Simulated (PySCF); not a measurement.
# U-r2SCAN/6-31G(d) (spherical functions) run of OH (SMILES [OH])

Aim: the energy change on altering one bond length of OH at U-r2SCAN/6-31G* (spherical functions), from 2 runs. Input form: a Python script.

The calculation is run with PySCF 2.14.0.

9 further runs of the same task are left out: 2 that didn't finish, 7 set aside as unsound or not needed.

**What is known from experiment.**

The best established values for the free radical concern the A ²Σ⁺–X ²Π transition. Comb-referenced laser-induced fluorescence on a cold molecular beam puts the v = 0 origin of A at 971954529.2 MHz for ¹⁶OH and at 973940524.8 MHz for ¹⁶OD, the latter with errors of 0.021 and 0.062 MHz [1]. These are origins of an effective Hamiltonian written in N². The stretch is softer in A than in X, so zero-point energy lowers the origin by roughly 280 cm⁻¹ in OH and 200 cm⁻¹ in OD relative to the difference between the potential minima.

For OD, a fit to earlier term values gives 32528.873 cm⁻¹, counted from the lowest X level [2]. This is about 42 cm⁻¹ above the beam value because the zero of energy differs.

The rotational constants of A (v = 0) are 508601.5809 ± 0.0053 MHz for OH and 271124.841 ± 0.013 MHz for OD [1]. For X (v = 0), a global fit from earlier work gives 555661.4693 and 296158.6891 MHz [1], while another set based on earlier data has 18.5504 and 9.8831 cm⁻¹ [2]. The two OH values differ by about 0.016 cm⁻¹, probably through the form of the Hamiltonian. The spin-orbit constant of X in OH, also from earlier data, is −139.0746 cm⁻¹ [2].

Hyperfine constants of A (v = 0) come from fits that join the beam lines to earlier splittings. For the proton, b_F is 772.077 ± 0.026 MHz and c is 161.732 ± 0.068 MHz; for the deuteron they are 118.468 ± 0.020 and 24.863 ± 0.056 MHz, with eQq₀ = 0.277 ± 0.026 MHz [1]. The ratios of H to D, near 6.5, are those expected from the nuclear moments.

The D ²Σ⁻ state was measured by vacuum-ultraviolet Fourier-transform absorption in discharges through water vapour and helium. Counted from the lowest X level, its v = 0 and v = 1 origins are 81798.3457 ± 0.0084 and 84361.745 ± 0.033 cm⁻¹ in OH, and 81904.8700 ± 0.0092 and 83813.5024 ± 0.0059 cm⁻¹ in OD [2]. The vibrational intervals are thus 2563.40 and 1908.63 cm⁻¹. In OD, B is 8.22893 ± 0.00045 cm⁻¹ for v = 0 and 8.0568 ± 0.0059 cm⁻¹ for v = 1 [2].

Matrix values are less direct. The OH stretch lies at 3548.5 cm⁻¹ in irradiated, carbon-doped solid argon at 10 K [4]. A harmonic frequency for the free radical should be roughly 190 cm⁻¹ higher, mostly through anharmonicity, with some 20 cm⁻¹ due to the matrix. In solid neon at 7 K, OH from photolysed trace water shows sharp lines at 308 and 283 nm [3], which match the 0–0 and 1–0 bands of A–X.

The most doubtful value for structural comparison is B = 15.201 ± 0.014 cm⁻¹ for D (v = 0) in OH, a locally perturbed level fitted with higher-order terms [2]. It is about two per cent below what mass scaling from OD gives.

Sources

[1] "Precision spectra of $A\, ^2\Sigma^+,v'=0 \leftarrow X\, ^2\Pi_{3/2},v''=0,J''=3/2$ transitions in $^{16}$OH and $^{16}$OD" (2018, arXiv:1805.10194)
[2] "High-resolution one-photon absorption spectroscopy of the $D\,{}^2\Sigma^- \leftarrow X\,{}^2\Pi$ system of radical OH and OD" (2017, arXiv:1709.02509)
[3] "Can neutral and ionized PAHs be carriers of the UV extinction bump and the diffuse interstellar bands?" (2011, arXiv:1108.2972)
[4] "Laboratory experiments on the low temperature formation of carbonaceous grains in the ISM" (2017, arXiv:1710.08445)

This is context; the session makes no direct comparison.

## (1) The molecule

OH: 2 atoms, total charge 0, spin state doublet. SMILES: `[OH]`. Geometry: relaxed at PBE0-D4/def2-TZVP.

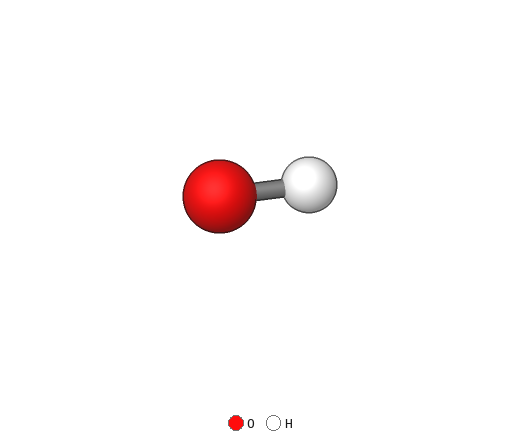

Viewed from a chosen angle; oxygen red, hydrogen white.

## (2) A single-point energy at U-r2SCAN/6-31G(d) (spherical functions)

The input, mol.xyz:

```xyz
2
HO
O      0.415880    -0.133150     0.214550
H     -0.415880     0.133150    -0.214550
```

The input, job.py:

```python
# [OH]
from pyscf import gto, dft

mol = gto.Mole()
mol.atom = 'mol.xyz'
mol.max_memory = 1860
mol.spin = 1
mol.verbose = 3
mol.charge = 0
mol.basis = '6-31g*'
mol.build()

calc0 = dft.UKS(mol)
calc0.xc = 'r2scan'
calc0.conv_tol = 1e-10
calc0.grids.level = 5
calc0.kernel()
if not calc0.converged:
    calc0 = calc0.newton().run(calc0.mo_coeff, calc0.mo_occ)

e_tot = calc0.e_tot
print('Final energy', e_tot)
```

Command:

```sh
$ OMP_NUM_THREADS=1 python job.py
```

Output:

```text
converged SCF energy = -75.68302007529  <S^2> = 0.75282806  2S+1 = 2.0028261
Final energy -75.68302007529002
```

Wall time 2 s (1 thread of Arm Neoverse V2, shared host); peak memory 0.18 GiB.

## (3) The distorted shape

The input, run.py:

```python
from pyscf import gto, dft

mol = gto.Mole()
mol.atom = '''
O      1.081264    -0.346182     0.557818
H     -0.415880     0.133150    -0.214550
'''
mol.verbose = 3
mol.max_memory = 1860
mol.basis = '6-31g*'
mol.spin = 1
mol.build()

mf = dft.UKS(mol, xc='r2scan')
mf.conv_tol = 1e-10
mf.grids.level = 5
mf.kernel()
if not mf.converged:
    mf = mf.newton().run(mf.mo_coeff, mf.mo_occ)

etot = mf.e_tot
print('E = %.10f Eh' % etot)
```

Command:

```sh
$ OMP_NUM_THREADS=1 python run.py
```

Output:

```text
SCF not converged.
SCF energy = -75.5494703245353 after 50 cycles  <S^2> = 0.93214137  2S+1 = 2.1745265
converged SCF energy = -75.5621111990352  <S^2> = 1.1444155  2S+1 = 2.3617074
E = -75.5621111990 Eh
```

Wall time 15 s (1 thread of Arm Neoverse V2, shared host); peak memory 0.33 GiB.

## (4) Outcome

Level: U-r2SCAN/6-31G* (spherical functions).

| quantity | value |
| --- | --- |
| first shape: total energy | -75.68302 Eh |
| first shape: dipole moment | 1.80 D |
| first shape: HOMO energy (highest over α and β) | -6.98 eV |
| first shape: LUMO energy (lowest over α and β) | -4.70 eV |
| first shape: ⟨S²⟩ | 0.753 |
| distorted shape: total energy | -75.56211 Eh |
| distorted shape: dipole moment | 1.42 D |
| distorted shape: HOMO energy (highest over α and β) | -6.62 eV |
| distorted shape: LUMO energy (lowest over α and β) | -4.32 eV |
| distorted shape: ⟨S²⟩ | 1.144 |
| energy change with the O1–H2 bond stretched from 0.973 to 1.751 Å | 3.290 eV |

With the O1–H2 bond stretched from 0.973 to 1.751 Å the energy rises by 3.29 eV (76 kcal/mol). The first shape isn't relaxed at this level, so the change isn't measured from a minimum. ⟨S²⟩ (distorted shape) is 1.14 where a pure doublet has 0.75: the reference is spin-contaminated.
